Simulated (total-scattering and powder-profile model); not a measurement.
# How far must one measure? G(r) of BaCu₂S₂ and the range of Q

BaCu₂S₂ (space group Pnma, No. 62), a = 9.308 Å, b = 4.061 Å and c = 10.408 Å. G(r) was computed from the structure for neutrons, with the data cut at Q = 12, 25 and 35 Å⁻¹.

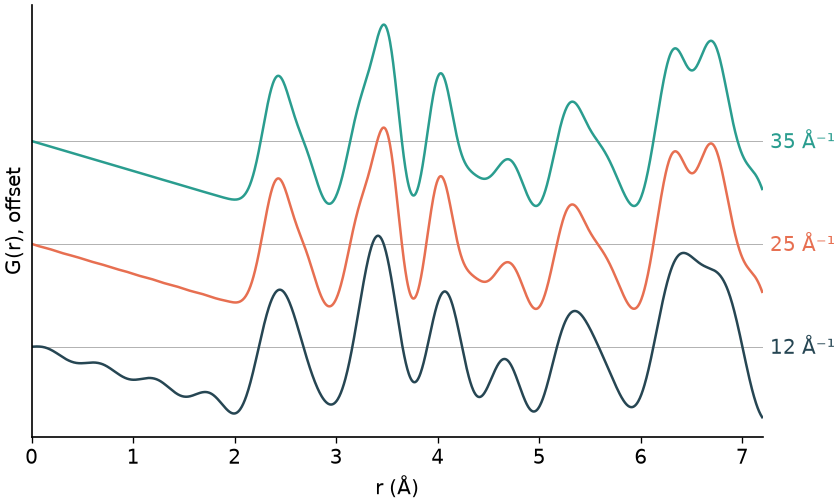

Two distances can be told apart only if they differ by about π/Q_max, which is 0.26 Å at 12 Å⁻¹ and 0.09 Å at 35 Å⁻¹. Thermal motion sets another limit: the pairs at the first distance alone give a peak about 0.31 Å wide, however far the data go. The cut also leaves ripples around every peak, with a period of about 2π/Q_max, 0.52 Å in the lowest curve. They are no distances, though they look like small peaks.
